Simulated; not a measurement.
# CH₆Cl₂GaP: single points with varied inputs

How do the results and run time of CH₆Cl₂GaP respond when the settings are drawn wide?

The runs use an electronic-structure code, Gaussian basis; the settings change from run to run.

### Step 1. The molecule

The structure was relaxed beforehand with PBE0-D4 in a triple-zeta def2 set.

SMILES `[CH3][Ga-]([PH3+])([Cl])[Cl]`, 11 atoms, charge 0, spin multiplicity 1.

Atoms are counted from 1 here; the program's logs count them from 0.

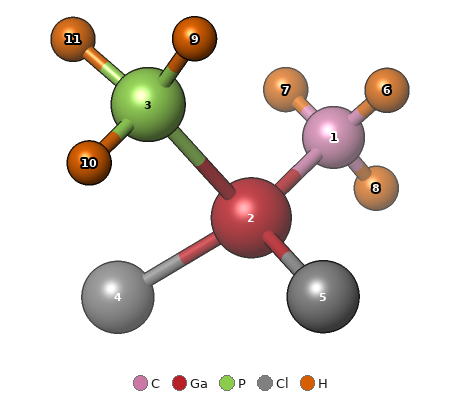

The structure; carbon pink, gallium red, phosphorus green, chlorine grey, hydrogen orange; atoms are numbered from 1 in the order of the file.

### Step 2. PBE/ANO-RCC-VTZP

Options: unrestricted orbitals, density fitting with def2-universal-jkfit, the search for lower states set to full.

in.yaml

```yaml
crystal:
  periodic: [false, false, false]
  atoms:
    - {symbol: C, position_ang: [-1.679004, 0.985428, 0.307696]}
    - {symbol: Ga, position_ang: [-0.307707, 0.218953, -0.855448]}
    - {symbol: P, position_ang: [1.501075, -0.916459, 0.508456]}
    - {symbol: Cl, position_ang: [-0.744209, -1.587139, -2.002992]}
    - {symbol: Cl, position_ang: [1.109961, 1.530977, -1.873919]}
    - {symbol: H, position_ang: [-1.248239, 1.744873, 0.961525]}
    - {symbol: H, position_ang: [-2.148978, 0.208351, 0.911985]}
    - {symbol: H, position_ang: [-2.447878, 1.455706, -0.308046]}
    - {symbol: H, position_ang: [2.325283, -0.192432, 1.393556]}
    - {symbol: H, position_ang: [2.482425, -1.465656, -0.335576]}
    - {symbol: H, position_ang: [1.222772, -2.039502, 1.313464]}
basis:
  gaussian: {orbitals: ANO-RCC-VTZP, fitting: {mean_field: def2-universal-jkfit}}
magnetization: {spin_polarized: true, initial_magnetization: 0}
hamiltonian: {xc: {name: PBE}}
scf: {lower_state_search: full}
output: {forces: true}
```

The run is started by

```console
$ dft run in.yaml --threads 4 --pin off --events-out ev --progress --plain --max-ram 11315MiB
```

Standard output (excerpt; [...] marks lines left out):

```text
Functional definition: PBE
  name "PBE"
  cite "Perdew, Burke & Ernzerhof, Phys. Rev. Lett. 77, 3865 (1996) doi:10.1103/PhysRevLett.77.3865"
  parent pbe
[...]
833 factors; integrals over basis functions are off by at most 5.7e-1 eV
[...]
mean field -88447.18144749 eV, -3250.3739665423 hartree, gradient 5.5e-5 eV, S^2 0.000000; 0 other end points of the search recorded, 0 dependent functions left out
[...]
reference -88447.18151957 eV, -3250.3739691913 hartree; 46, 46 occupied and 213, 213 virtual orbitals, 833 factors
Total energy: -88447.18151957 eV, -3250.3739691913 hartree
Relativity: scalar
Atom 0 at    -1.679004     0.985428     0.307696 Å, force     0.032222    -0.018542    -0.021296 eV/Å
Atom 1 at    -0.307707     0.218953    -0.855448 Å, force    -0.127548     0.068700     0.159930 eV/Å
Atom 2 at     1.501075    -0.916459     0.508456 Å, force    -0.257149     0.160729    -0.127872 eV/Å
Atom 3 at    -0.744209    -1.587139    -2.002992 Å, force    -0.056289    -0.196754    -0.132759 eV/Å
Atom 4 at     1.109961     1.530977    -1.873919 Å, force     0.150593     0.150739    -0.117960 eV/Å
Atom 5 at    -1.248239     1.744873     0.961525 Å, force     0.105243     0.126404     0.097210 eV/Å
Atom 6 at    -2.148978     0.208351     0.911985 Å, force    -0.061838    -0.157679     0.087633 eV/Å
Atom 7 at    -2.447878     1.455706    -0.308046 Å, force    -0.113597     0.071496    -0.138555 eV/Å
Atom 8 at     2.325283    -0.192432     1.393556 Å, force     0.162788     0.081650     0.153889 eV/Å
Atom 9 at     2.482425    -1.465656    -0.335576 Å, force     0.166118    -0.094635    -0.102757 eV/Å
Atom 10 at     1.222772    -2.039502     1.313464 Å, force    -0.000543    -0.192106     0.142537 eV/Å
Dipole moment:     0.306914    -0.224388     0.988301 e Å
```

It took 13 s on 4 threads of Arm Neoverse V1, shared host; peak memory 0.63 GiB.

Largest force 0.329 eV/Å, dipole 5.09 D, ⟨S²⟩ 0.000.

### Step 3. PBE0/aug-cc-pVTZ

This run has charge -1, multiplicity 2, D3(BJ) with three-body dispersion.

Edit in.yaml of step 2 so:

```diff
@@ -15,6 +15,5 @@
 basis:
-  gaussian: {orbitals: ANO-RCC-VTZP, fitting: {mean_field: def2-universal-jkfit}}
-magnetization: {spin_polarized: true, initial_magnetization: 0}
-hamiltonian: {xc: {name: PBE}}
-scf: {lower_state_search: full}
-output: {forces: true}
+  gaussian: {orbitals: aug-cc-pVTZ}
+total_charge: -1
+magnetization: {spin_polarized: true, initial_magnetization: 1}
+hamiltonian: {xc: {name: PBE0}, dispersion: d3bjatm}
```

The command is unchanged.

Standard output (excerpt; [...] marks lines left out):

```text
Functional definition: PBE0
  name "PBE0"
  cite "Adamo & Barone, J. Chem. Phys. 110, 6158 (1999) doi:10.1063/1.478522"
  cite "Perdew, Burke & Ernzerhof, Phys. Rev. Lett. 77, 3865 (1996) doi:10.1103/PhysRevLett.77.3865"
  parent pbe
[...]
2168 factors; their error is unknown
[...]
mean field -87833.51617569 eV, -3227.8221837609 hartree, gradient 1.3e-5 eV, S^2 0.750200; 10 other end points of the search recorded, 0 dependent functions left out
reference -87833.51621799 eV, -3227.8221853154 hartree; 47, 46 occupied and 346, 347 virtual orbitals, 2168 factors
Total energy: -87833.80766103 eV, -3227.8328956497 hartree
```

Run time: 1.7 min. Hardware: 4 threads of Arm Neoverse V1, shared host; peak memory 3.2 GiB.

⟨S²⟩ 0.750.

### Step 4. wB97X-V/def2-TZVP

Set apart from the defaults: coordinates scaled by 1.25.

in.yaml

```yaml
crystal:
  periodic: [false, false, false]
  atoms:
    - {symbol: C, position_ang: [-2.098755, 1.231785, 0.384620]}
    - {symbol: Ga, position_ang: [-0.384633, 0.273692, -1.069310]}
    - {symbol: P, position_ang: [1.876343, -1.145573, 0.635570]}
    - {symbol: Cl, position_ang: [-0.930262, -1.983923, -2.503740]}
    - {symbol: Cl, position_ang: [1.387451, 1.913721, -2.342399]}
    - {symbol: H, position_ang: [-1.560299, 2.181091, 1.201906]}
    - {symbol: H, position_ang: [-2.686223, 0.260439, 1.139981]}
    - {symbol: H, position_ang: [-3.059847, 1.819632, -0.385057]}
    - {symbol: H, position_ang: [2.906604, -0.240540, 1.741945]}
    - {symbol: H, position_ang: [3.103031, -1.832070, -0.419470]}
    - {symbol: H, position_ang: [1.528464, -2.549377, 1.641831]}
basis:
  gaussian: {orbitals: def2-TZVP}
hamiltonian: {xc: {name: wB97X-V}}
```

The command is unchanged.

Standard output (excerpt; [...] marks lines left out):

```text
Functional definition: wB97X-V
  name "wB97X-V"
  cite "Mardirossian & Head-Gordon, Phys. Chem. Chem. Phys. 16, 9904 (2014) doi:10.1039/C3CP54374A"
  cite "Becke, J. Chem. Phys. 107, 8554 (1997) doi:10.1063/1.475007"
  cite "Vydrov & Van Voorhis, J. Chem. Phys. 133, 244103 (2010) doi:10.1063/1.3521275"
[...]
      + integral(e_c_pw_opposite_spin*poly(b97_u_opposite, cos0, cos1)) + vv10(b, c)
1643 factors; their error is unknown
371 factors; integrals over basis functions are off by at most 3.3e-5 eV
[...]
mean field -87832.79081439 eV, -3227.7955272248 hartree, gradient 6.5e-5 eV, S^2 0.000000; 0 other end points of the search recorded, 0 dependent functions left out
reference -87832.79081167 eV, -3227.7955271249 hartree; 46, 46 occupied and 180, 180 virtual orbitals, 1643 factors
Total energy: -87832.79081167 eV, -3227.7955271249 hartree
```

Wall time 10 s (4 threads of Arm Neoverse V1, shared host); peak memory 0.82 GiB.

### Step 5. BLYP/aug-pcseg-2

Set apart from the defaults: density fitting with def2-universal-jkfit, finite nuclei.

in.yaml

```yaml
crystal:
  periodic: [false, false, false]
  atoms:
    - {symbol: C, position_ang: [-1.679004, 0.985428, 0.307696]}
    - {symbol: Ga, position_ang: [-0.307707, 0.218953, -0.855448]}
    - {symbol: P, position_ang: [1.501075, -0.916459, 0.508456]}
    - {symbol: Cl, position_ang: [-0.744209, -1.587139, -2.002992]}
    - {symbol: Cl, position_ang: [1.109961, 1.530977, -1.873919]}
    - {symbol: H, position_ang: [-1.248239, 1.744873, 0.961525]}
    - {symbol: H, position_ang: [-2.148978, 0.208351, 0.911985]}
    - {symbol: H, position_ang: [-2.447878, 1.455706, -0.308046]}
    - {symbol: H, position_ang: [2.325283, -0.192432, 1.393556]}
    - {symbol: H, position_ang: [2.482425, -1.465656, -0.335576]}
    - {symbol: H, position_ang: [1.222772, -2.039502, 1.313464]}
basis:
  gaussian: {orbitals: aug-pcseg-2, fitting: {mean_field: def2-universal-jkfit}, nuclear_model: gaussian}
hamiltonian: {xc: {name: BLYP}}
```

The command is unchanged.

Standard output:

```text
Functional definition: BLYP
  name "BLYP"
  cite "Becke, Phys. Rev. A 38, 3098 (1988) doi:10.1103/PhysRevA.38.3098"
  cite "Lee, Yang & Parr, Phys. Rev. B 37, 785 (1988) doi:10.1103/PhysRevB.37.785"
  parameter beta = 0.0042
  parameter a = 0.04918
  parameter b = 0.132
  parameter c = 0.2533
  parameter d = 0.349
  exchange = b88_x(beta = beta)
  correlation = lyp_c(a = a, b = b, c = c, d = d)
833 factors; integrals over basis functions are off by at most 1.2e0 eV
mean field evaluation 1: about -87840.5131 eV, gradient 8.1e1 eV
mean field evaluation 2: about -87815.2189 eV, gradient 1.1e2 eV
mean field evaluation 4: about -87854.2967 eV, gradient 1.3e1 eV
mean field evaluation 8: about -87854.7147 eV, gradient 2.6e-1 eV
mean field evaluation 16: about -87854.7149 eV, gradient 6.0e-5 eV
mean field -87854.71493878 eV, -3228.6012239354 hartree, gradient 7.4e-5 eV, S^2 0.000000; 0 other end points of the search recorded, 0 dependent functions left out
reference -87854.71543529 eV, -3228.6012421819 hartree; 46, 46 occupied and 347, 347 virtual orbitals, 833 factors
Total energy: -87854.71543529 eV, -3228.6012421819 hartree
```

Run time: 8 s. Hardware: 4 threads of Arm Neoverse V1, shared host; peak memory 0.93 GiB.

### Step 6. wB97X/def2-TZVPD

Edit in.yaml of step 5 so:

```diff
@@ -15,3 +15,4 @@
 basis:
-  gaussian: {orbitals: aug-pcseg-2, fitting: {mean_field: def2-universal-jkfit}, nuclear_model: gaussian}
-hamiltonian: {xc: {name: BLYP}}
+  gaussian: {orbitals: def2-TZVPD}
+hamiltonian: {xc: {name: wB97X}}
+output: {forces: true}
```

The command is unchanged.

Standard output (excerpt; [...] marks lines left out):

```text
Functional definition: wB97X
  name "wB97X"
  cite "Chai & Head-Gordon, J. Chem. Phys. 128, 084106 (2008) doi:10.1063/1.2834918"
  cite "Becke, J. Chem. Phys. 107, 8554 (1997) doi:10.1063/1.475007"
[...]
  # The coefficients of nought are those of the uniform gas.
[...]
      + exact_x_lr(omega)
[...]
      + integral(e_c_pw_opposite_spin*poly(b97_u_opposite, 1, cos1, cos2, cos3, cos4))
1743 factors; their error is unknown
533 factors; integrals over basis functions are off by at most 3.6e-5 eV
[...]
mean field -87852.88727519 eV, -3228.5340585376 hartree, gradient 4.3e-5 eV, S^2 0.000000; 0 other end points of the search recorded, 0 dependent functions left out
[...]
reference -87852.88721497 eV, -3228.5340563243 hartree; 46, 46 occupied and 234, 234 virtual orbitals, 1743 factors
Total energy: -87852.88721497 eV, -3228.5340563243 hartree
[...]
Atom 1 at    -0.307707     0.218953    -0.855448 Å, force    -0.017828     0.008615     0.028553 eV/Å
Atom 2 at     1.501075    -0.916459     0.508456 Å, force     0.191577    -0.118466     0.144419 eV/Å
Atom 3 at    -0.744209    -1.587139    -2.002992 Å, force    -0.011770     0.034271    -0.007191 eV/Å
Atom 4 at     1.109961     1.530977    -1.873919 Å, force    -0.035322    -0.005956    -0.008297 eV/Å
Atom 5 at    -1.248239     1.744873     0.961525 Å, force    -0.024291    -0.013938    -0.007821 eV/Å
Atom 6 at    -2.148978     0.208351     0.911985 Å, force     0.000293     0.028471    -0.006936 eV/Å
Atom 7 at    -2.447878     1.455706    -0.308046 Å, force     0.009422    -0.006295     0.040958 eV/Å
Atom 8 at     2.325283    -0.192432     1.393556 Å, force    -0.077341    -0.035401    -0.072600 eV/Å
Atom 9 at     2.482425    -1.465656    -0.335576 Å, force    -0.073634     0.042445     0.035761 eV/Å
Atom 10 at     1.222772    -2.039502     1.313464 Å, force    -0.003156     0.088345    -0.066476 eV/Å
Dipole moment:     0.359602    -0.257263     1.026673 e Å
```

It took 21 s on 4 threads of Arm Neoverse V1, shared host; peak memory 1.5 GiB.

Largest force 0.268 eV/Å, dipole 5.37 D.

### Step 7. B97M-V/def2-SVP

Options: multiplicity 3, density fitting with cc-pVTZ-jkfit, a grid of angular degree 47, finite nuclei, the search for lower states set to light.

Edit in.yaml of step 6 so:

```diff
@@ -15,4 +15,5 @@
 basis:
-  gaussian: {orbitals: def2-TZVPD}
-hamiltonian: {xc: {name: wB97X}}
-output: {forces: true}
+  gaussian: {orbitals: def2-SVP, fitting: {mean_field: cc-pVTZ-jkfit}, final_grid: {core_spheres: 20, valence_spheres: 16, degree: 47}, nuclear_model: gaussian}
+magnetization: {spin_polarized: true, initial_magnetization: 2}
+hamiltonian: {xc: {name: B97M-V}}
+scf: {lower_state_search: light}
```

The command is unchanged.

Standard output (excerpt; [...] marks lines left out):

```text
Functional definition: B97M-V
  name "B97M-V"
  cite "Mardirossian & Head-Gordon, J. Chem. Phys. 142, 074111 (2015) doi:10.1063/1.4907719"
  cite "Becke, J. Chem. Phys. 107, 8554 (1997) doi:10.1063/1.475007"
  cite "Vydrov & Van Voorhis, J. Chem. Phys. 133, 244103 (2010) doi:10.1063/1.3521275"
  # Of w^i u^j: cxij and so on, Table III.
[...]
  gx(w, u) = cx00 + cx01*u + cx02*u^2 + (cx10 + cx11*u)*w
  gss(w, u) = css00 + css02*u^2 + css10*w + (css32*w^3 + css42*w^4)*u^2
  gos(w, u) = cos00 + cos01*u + cos03*u^3 + cos10*w + cos32*w^3*u^2
[...]
      + integral(e_c_pw_mod_opposite_spin*gos(b97_w_opposite, b97_u_opposite)) + vv10(b, c)
829 factors; integrals over basis functions are off by at most 1.2e-1 eV
[...]
mean field -87807.06964754 eV, -3226.8502917774 hartree, gradient 9.0e-6 eV, S^2 2.003144; 10 other end points of the search recorded, 0 dependent functions left out
reference -87807.06971201 eV, -3226.8502941468 hartree; 47, 45 occupied and 83, 85 virtual orbitals, 829 factors
Total energy: -87807.06971201 eV, -3226.8502941468 hartree
```

It took 42 s on 4 threads of Arm Neoverse V1, shared host; peak memory 0.4 GiB.

⟨S²⟩ 2.003.

(Continued in part 2 of 2.)
